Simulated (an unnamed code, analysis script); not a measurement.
# Does Fe₂B want to be a ferromagnet?

Fe₂B in the tetragonal space group I4/mcm, with a = 5.099 Å and c = 4.240 Å. The total spin moment was held at a series of values (the cell holds 6 atoms), computed with PBEsol in the unnamed code (a plane-wave cutoff of 420 eV and 12 × 12 × 12 k-points). The second plot shows the slope dE/dM, which is the magnetic field needed to hold each moment (1 meV/μB is 17.3 T). Energies count from the state without a moment.

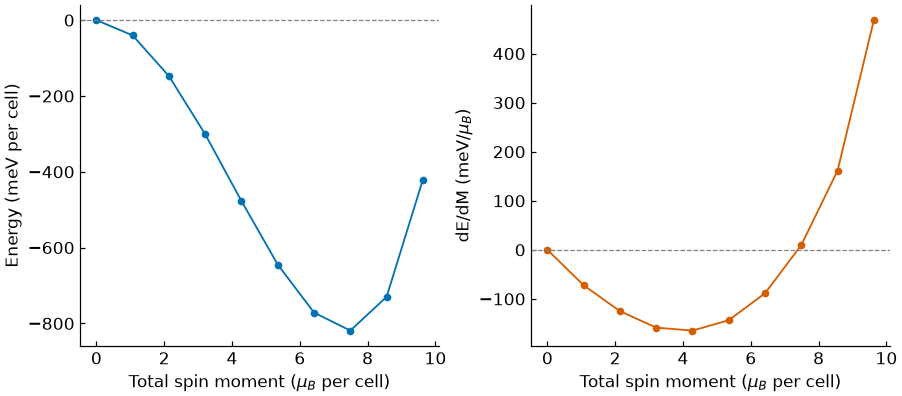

The curve falls from the start: without spin the crystal is unstable towards a moment, as by Stoner's criterion. A run with a free moment settles at 7.41 μB per cell, where the slope vanishes. The lowest point of the curve is 819 meV below the state without spin. Holding 9.63 μB would take about 8100 T, far more than any laboratory magnet gives. The real crystal is a ferromagnet.

Measured cost of this study's runs, whether or not they are used above (unnamed code, Fe2B, 6 atoms, k-mesh 12×12×12, cutoff 420 eV), on shared hosts:

| run | level | hardware | runs | wall time |
| --- | --- | --- | --- | --- |
| SCF, from a saved state | PBEsol, spin-polarised | 2 threads of Intel Xeon Platinum 8488C (Sapphire Rapids) | 1 | 14 s |
| SCF | PBEsol | 1 thread of Intel Xeon Platinum 8488C (Sapphire Rapids) | 2 | 13 to 14 s each |
| SCF | PBEsol, spin-polarised | 1 thread of Intel Xeon Platinum 8488C (Sapphire Rapids) | 13 | 28 to 40 s each |

Each time is that of one step. Some steps read the files of earlier runs, which need not all be listed here.
